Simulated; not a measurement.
**Run report: CdO2 (charge −1), molecular dynamics**

CdO2, charge −1, multiplicity 2, computed with UKS PBE-d3bjatm/def2-SVP.

The geometry comes from this level: B3LYP-D4/def2-TZVPD. Figures and captions count atoms from 1; the log counts them from 0 in places.

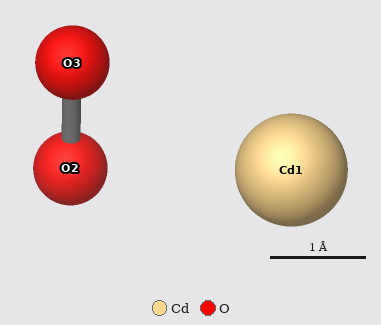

The structure as given in the input (ball-and-stick view, seen at a tilt; atoms are numbered from 1 in the order of the input). Sticks mark near contacts. Bond lengths as drawn: O–O 1.34 Å.

Input file:
```yaml
crystal:
  periodic: [false, false, false]
  atoms:
    - {symbol: Cd, position_ang: [1.685973, -0.130486, -0.007767]}
    - {symbol: O, position_ang: [-0.903773, -0.599410, -0.006949]}
    - {symbol: O, position_ang: [-0.782200, 0.729895, 0.014717]}
basis:
  gaussian: {orbitals: def2-SVP}
total_charge: -1
magnetization: {spin_polarized: true, initial_magnetization: 1}
hamiltonian: {xc: {name: PBE}, dispersion: d3bjatm}
md: {timestep: 0.5 fs, n_steps: 15, ensemble: nvt_nose_hoover, temperature: 300, initial_velocities: maxwell_boltzmann, seed: 202}
scf: {omitted_lower_state_checks: [starts]}
```

Run on 4 threads of Arm Neoverse V2, 23 GiB of memory available, shared host.

Command:
```bash
dft run in.yaml --threads 4 --pin off --events-out ev --progress --plain --max-ram 3916MiB
```

Log:
```
Functional definition: PBE
  name "PBE"
  cite "Perdew, Burke & Ernzerhof, Phys. Rev. Lett. 77, 3865 (1996) doi:10.1103/PhysRevLett.77.3865"
  parent pbe
  parameter kappa = 0.804
  parameter beta = 0.06672455060314922
  exchange = pbe_x(kappa = kappa, mu = beta*pi^2/3)
  correlation = pbe_c(beta = beta)
these checks for a lower state are left out or cut short: starts
594 factors; their error is unknown
mean field evaluation 1: about -8591.8276 eV, gradient 8.1e1 eV
mean field evaluation 2: about -8364.0621 eV, gradient 2.2e2 eV
mean field evaluation 4: about -8634.0512 eV, gradient 4.1e1 eV
mean field evaluation 8: about -8649.0110 eV, gradient 2.7e0 eV
mean field evaluation 16: about -8649.0223 eV, gradient 1.4e-3 eV
mean field -8649.02231826 eV, -317.8457076782 hartree, gradient 1.1e-5 eV, S^2 0.758164; 0 other end points of the search recorded, 0 dependent functions left out
the calculation of the forces begins
reference -8649.02234729 eV, -317.8457087451 hartree; 19, 18 occupied and 40, 41 virtual orbitals, 594 factors
md step     0: t =     0.00 fs  T =   300.0 K  F+E_penalty+E_count = -8649.06720349 eV  E_kin = 0.038778 eV  conserved = -8649.02842549 eV  (35 SCF iters)
these checks for a lower state are left out or cut short: starts, cluster_reference, orbital_swaps, neighbouring_geometries, increment
594 factors; their error is unknown
mean field -8649.02088989 eV, -317.8456551866 hartree, gradient 2.7e-5 eV, S^2 0.758116; 0 other end points of the search recorded, 0 dependent functions left out
[... from here on the field's lines of each further geometry are left out, up to the last ...]
md step     1: t =     0.50 fs  T =   289.0 K  F+E_penalty+E_count = -8649.06578259 eV  E_kin = 0.037360 eV  conserved = -8649.02842258 eV  (28 SCF iters)
md step     2: t =     1.00 fs  T =   276.9 K  F+E_penalty+E_count = -8649.06420793 eV  E_kin = 0.035789 eV  conserved = -8649.02841934 eV  (28 SCF iters)
md step     3: t =     1.50 fs  T =   263.9 K  F+E_penalty+E_count = -8649.06253059 eV  E_kin = 0.034115 eV  conserved = -8649.02841619 eV  (28 SCF iters)
md step     4: t =     2.00 fs  T =   250.6 K  F+E_penalty+E_count = -8649.06080386 eV  E_kin = 0.032392 eV  conserved = -8649.02841274 eV  (28 SCF iters)
md step     5: t =     2.50 fs  T =   237.3 K  F+E_penalty+E_count = -8649.05908259 eV  E_kin = 0.030675 eV  conserved = -8649.02840939 eV  (29 SCF iters)
md step     6: t =     3.00 fs  T =   224.5 K  F+E_penalty+E_count = -8649.05741984 eV  E_kin = 0.029016 eV  conserved = -8649.02840628 eV  (29 SCF iters)
md step     7: t =     3.50 fs  T =   212.5 K  F+E_penalty+E_count = -8649.05586513 eV  E_kin = 0.027465 eV  conserved = -8649.02840350 eV  (30 SCF iters)
md step     8: t =     4.00 fs  T =   201.7 K  F+E_penalty+E_count = -8649.05446258 eV  E_kin = 0.026066 eV  conserved = -8649.02840117 eV  (30 SCF iters)
md step     9: t =     4.50 fs  T =   192.3 K  F+E_penalty+E_count = -8649.05324938 eV  E_kin = 0.024857 eV  conserved = -8649.02839935 eV  (30 SCF iters)
md step    10: t =     5.00 fs  T =   184.6 K  F+E_penalty+E_count = -8649.05225447 eV  E_kin = 0.023865 eV  conserved = -8649.02839811 eV  (30 SCF iters)
md step    11: t =     5.50 fs  T =   178.8 K  F+E_penalty+E_count = -8649.05149758 eV  E_kin = 0.023112 eV  conserved = -8649.02839750 eV  (30 SCF iters)
md step    12: t =     6.00 fs  T =   174.9 K  F+E_penalty+E_count = -8649.05098857 eV  E_kin = 0.022606 eV  conserved = -8649.02839751 eV  (30 SCF iters)
md step    13: t =     6.50 fs  T =   172.9 K  F+E_penalty+E_count = -8649.05072714 eV  E_kin = 0.022347 eV  conserved = -8649.02839817 eV  (30 SCF iters)
md step    14: t =     7.00 fs  T =   172.7 K  F+E_penalty+E_count = -8649.05070281 eV  E_kin = 0.022325 eV  conserved = -8649.02839943 eV  (30 SCF iters)
the calculation of the forces begins
reference -8649.00601755 eV, -317.8451086382 hartree; 19, 18 occupied and 40, 41 virtual orbitals, 594 factors
these checks for a lower state are left out or cut short: starts
594 factors; their error is unknown
mean field -8649.00598871 eV, -317.8451075783 hartree, gradient 2.0e-5 eV, S^2 0.758277; 0 other end points of the search recorded, 0 dependent functions left out
the calculation of the forces begins
reference -8649.00601755 eV, -317.8451086382 hartree; 19, 18 occupied and 40, 41 virtual orbitals, 594 factors
md step    15: t =     7.50 fs  T =   174.2 K  F+E_penalty+E_count = -8649.05089531 eV  E_kin = 0.022520 eV  conserved = -8649.02840127 eV  (17 SCF iters)
```

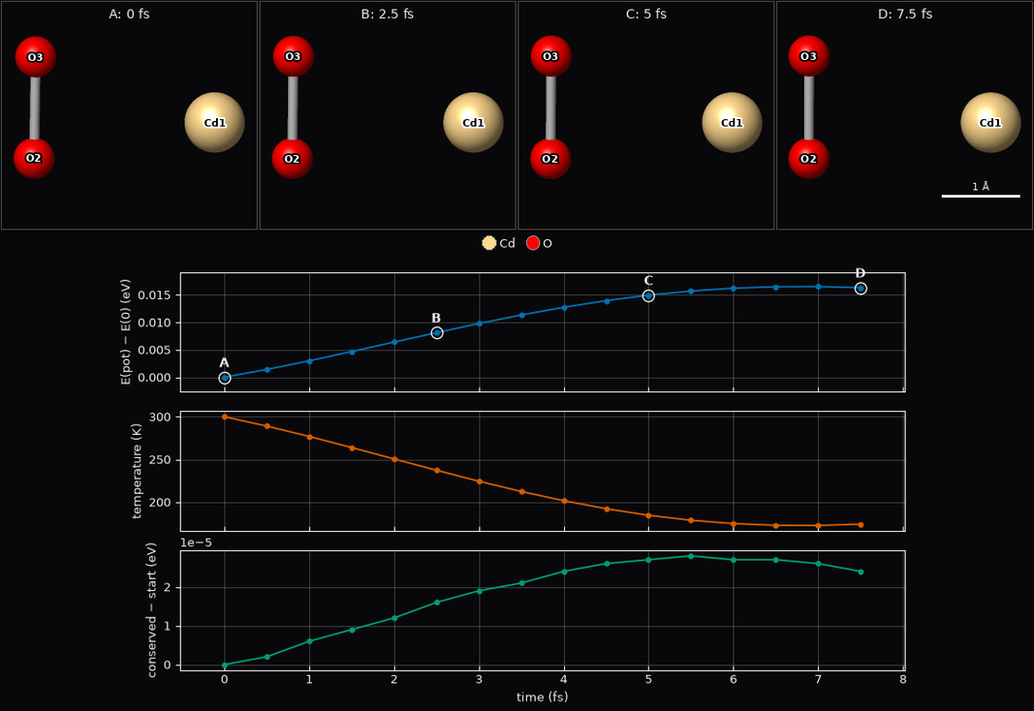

Frames of the molecular dynamics (ball-and-stick, seen at a tilt) above the curves, on which the letters mark them. The trajectory kept here has 16 frames over 7.5 fs. The temperature starts at 300 K, ranges from 173 to 300 K and averages 182 K over the second half. The potential energy ends 0.016 eV above its first value. The conserved quantity stays within 2.8e-05 eV. After an unweighted best fit of the last frame on the first, the root-mean-square displacement is 0.02 Å.

```
Total energy: -8649.05092416 eV, -317.8467589254 hartree
Atom 0 at     1.692601    -0.131850    -0.007812 Å, force    -0.328361     0.027163     0.001542 eV/Å
Atom 1 at    -0.916427    -0.601939    -0.006949 Å, force     0.225114     0.834865     0.013113 eV/Å
Atom 2 at    -0.816119     0.742006     0.015031 Å, force     0.103247    -0.862028    -0.014655 eV/Å
Dipole moment:     0.403319    -0.034293    -0.001909 e Å
Checks for a lower state left out: starts
```

Trajectory as extended XYZ (Å, eV, eV/Å), 16 frames, from step=0 to step=15:
```
3
Properties=species:S:1:pos:R:3:forces:R:3 step=0 time_fs=0.0 energy=-8649.06720 temperature=300.0
Cd    1.6860   -0.1305   -0.0078   -0.2404   0.0137   0.0010
O    -0.9038   -0.5994   -0.0069    0.1607   0.3332   0.0050
O    -0.7822    0.7299    0.0147    0.0797  -0.3469  -0.0060
3
Properties=species:S:1:pos:R:3:forces:R:3 step=1 time_fs=0.5 energy=-8649.06578 temperature=289.0
Cd    1.6865   -0.1306   -0.0078   -0.2496   0.0149   0.0011
O    -0.9048   -0.6003   -0.0070    0.1719   0.4217   0.0064
O    -0.7845    0.7314    0.0147    0.0776  -0.4367  -0.0075
3
Properties=species:S:1:pos:R:3:forces:R:3 step=2 time_fs=1.0 energy=-8649.06421 temperature=276.9
Cd    1.6869   -0.1307   -0.0078   -0.2583   0.0161   0.0011
O    -0.9059   -0.6011   -0.0070    0.1823   0.5043   0.0078
O    -0.7869    0.7329    0.0148    0.0760  -0.5204  -0.0089
3
Properties=species:S:1:pos:R:3:forces:R:3 step=3 time_fs=1.5 energy=-8649.06253 temperature=263.9
Cd    1.6874   -0.1308   -0.0078   -0.2667   0.0173   0.0012
O    -0.9069   -0.6019   -0.0070    0.1917   0.5802   0.0090
O    -0.7892    0.7343    0.0148    0.0749  -0.5975  -0.0102
3
Properties=species:S:1:pos:R:3:forces:R:3 step=4 time_fs=2.0 energy=-8649.06080 temperature=250.6
Cd    1.6879   -0.1309   -0.0078   -0.2746   0.0184   0.0012
O    -0.9078   -0.6025   -0.0070    0.2002   0.6489   0.0101
O    -0.7915    0.7356    0.0148    0.0744  -0.6673  -0.0113
3
Properties=species:S:1:pos:R:3:forces:R:3 step=5 time_fs=2.5 energy=-8649.05908 temperature=237.3
Cd    1.6883   -0.1310   -0.0078   -0.2820   0.0194   0.0013
O    -0.9088   -0.6031   -0.0070    0.2076   0.7098   0.0111
O    -0.7938    0.7368    0.0149    0.0745  -0.7292  -0.0124
3
Properties=species:S:1:pos:R:3:forces:R:3 step=6 time_fs=3.0 energy=-8649.05742 temperature=224.5
Cd    1.6888   -0.1310   -0.0078   -0.2890   0.0204   0.0013
O    -0.9097   -0.6035   -0.0070    0.2140   0.7625   0.0119
O    -0.7961    0.7379    0.0149    0.0750  -0.7829  -0.0132
3
Properties=species:S:1:pos:R:3:forces:R:3 step=7 time_fs=3.5 energy=-8649.05587 temperature=212.5
Cd    1.6892   -0.1311   -0.0078   -0.2954   0.0214   0.0013
O    -0.9106   -0.6039   -0.0070    0.2193   0.8068   0.0127
O    -0.7984    0.7389    0.0149    0.0762  -0.8281  -0.0140
3
Properties=species:S:1:pos:R:3:forces:R:3 step=8 time_fs=4.0 energy=-8649.05446 temperature=201.7
Cd    1.6897   -0.1312   -0.0078   -0.3014   0.0223   0.0014
O    -0.9114   -0.6041   -0.0070    0.2235   0.8423   0.0132
O    -0.8006    0.7398    0.0149    0.0779  -0.8645  -0.0146
3
Properties=species:S:1:pos:R:3:forces:R:3 step=9 time_fs=4.5 energy=-8649.05325 temperature=192.3
Cd    1.6901   -0.1313   -0.0078   -0.3068   0.0231   0.0014
O    -0.9123   -0.6042   -0.0070    0.2267   0.8688   0.0137
O    -0.8029    0.7405    0.0150    0.0801  -0.8919  -0.0151
3
Properties=species:S:1:pos:R:3:forces:R:3 step=10 time_fs=5.0 energy=-8649.05225 temperature=184.6
Cd    1.6906   -0.1314   -0.0078   -0.3117   0.0239   0.0014
O    -0.9130   -0.6041   -0.0070    0.2289   0.8862   0.0140
O    -0.8051    0.7411    0.0150    0.0828  -0.9101  -0.0154
3
Properties=species:S:1:pos:R:3:forces:R:3 step=11 time_fs=5.5 energy=-8649.05150 temperature=178.8
Cd    1.6910   -0.1315   -0.0078   -0.3161   0.0246   0.0015
O    -0.9138   -0.6040   -0.0070    0.2301   0.8944   0.0141
O    -0.8073    0.7416    0.0150    0.0860  -0.9191  -0.0155
3
Properties=species:S:1:pos:R:3:forces:R:3 step=12 time_fs=6.0 energy=-8649.05099 temperature=174.9
Cd    1.6914   -0.1316   -0.0078   -0.3199   0.0253   0.0015
O    -0.9145   -0.6037   -0.0070    0.2302   0.8934   0.0141
O    -0.8096    0.7419    0.0150    0.0897  -0.9187  -0.0156
3
Properties=species:S:1:pos:R:3:forces:R:3 step=13 time_fs=6.5 energy=-8649.05073 temperature=172.9
Cd    1.6918   -0.1317   -0.0078   -0.3232   0.0260   0.0015
O    -0.9152   -0.6032   -0.0070    0.2294   0.8831   0.0139
O    -0.8118    0.7421    0.0150    0.0938  -0.9091  -0.0154
3
Properties=species:S:1:pos:R:3:forces:R:3 step=14 time_fs=7.0 energy=-8649.05070 temperature=172.7
Cd    1.6922   -0.1318   -0.0078   -0.3261   0.0266   0.0015
O    -0.9158   -0.6026   -0.0070    0.2277   0.8635   0.0136
O    -0.8139    0.7421    0.0150    0.0983  -0.8901  -0.0151
3
Properties=species:S:1:pos:R:3:forces:R:3 step=15 time_fs=7.5 energy=-8649.05090 temperature=174.2
Cd    1.6926   -0.1318   -0.0078   -0.3284   0.0272   0.0015
O    -0.9164   -0.6019   -0.0069    0.2251   0.8349   0.0131
O    -0.8161    0.7420    0.0150    0.1032  -0.8620  -0.0147
```

Key numbers:

| quantity | value |
| --- | --- |
| outcome | finished |
| mean temperature over the second half | 182 K |
| trajectory | 15 steps, 7.5 fs |
| ensemble | nvt_nose_hoover |
| temperature in the input | 300 K |
| time step | 0.5 fs |
| potential energy (last step) | −8649.0509 eV |
| mean-field energy (last step) | −8649.0060 eV |
| dispersion energy (last step) | −0.0449 eV |
| ⟨S²⟩ (last step) | 0.758 |
| SCF solution under orbital rotations (last step) | stable |
| largest force (length of the vector) (last step) | 0.868 eV/Å |
| wall time | 7.5 s (CPU time 27 s) |
| peak memory | 0.27 GiB |

Notes:

So short a trajectory is not equilibrated. The mean temperature stays far from the 300 K of the thermostat over the second half: the run isn't equilibrated.
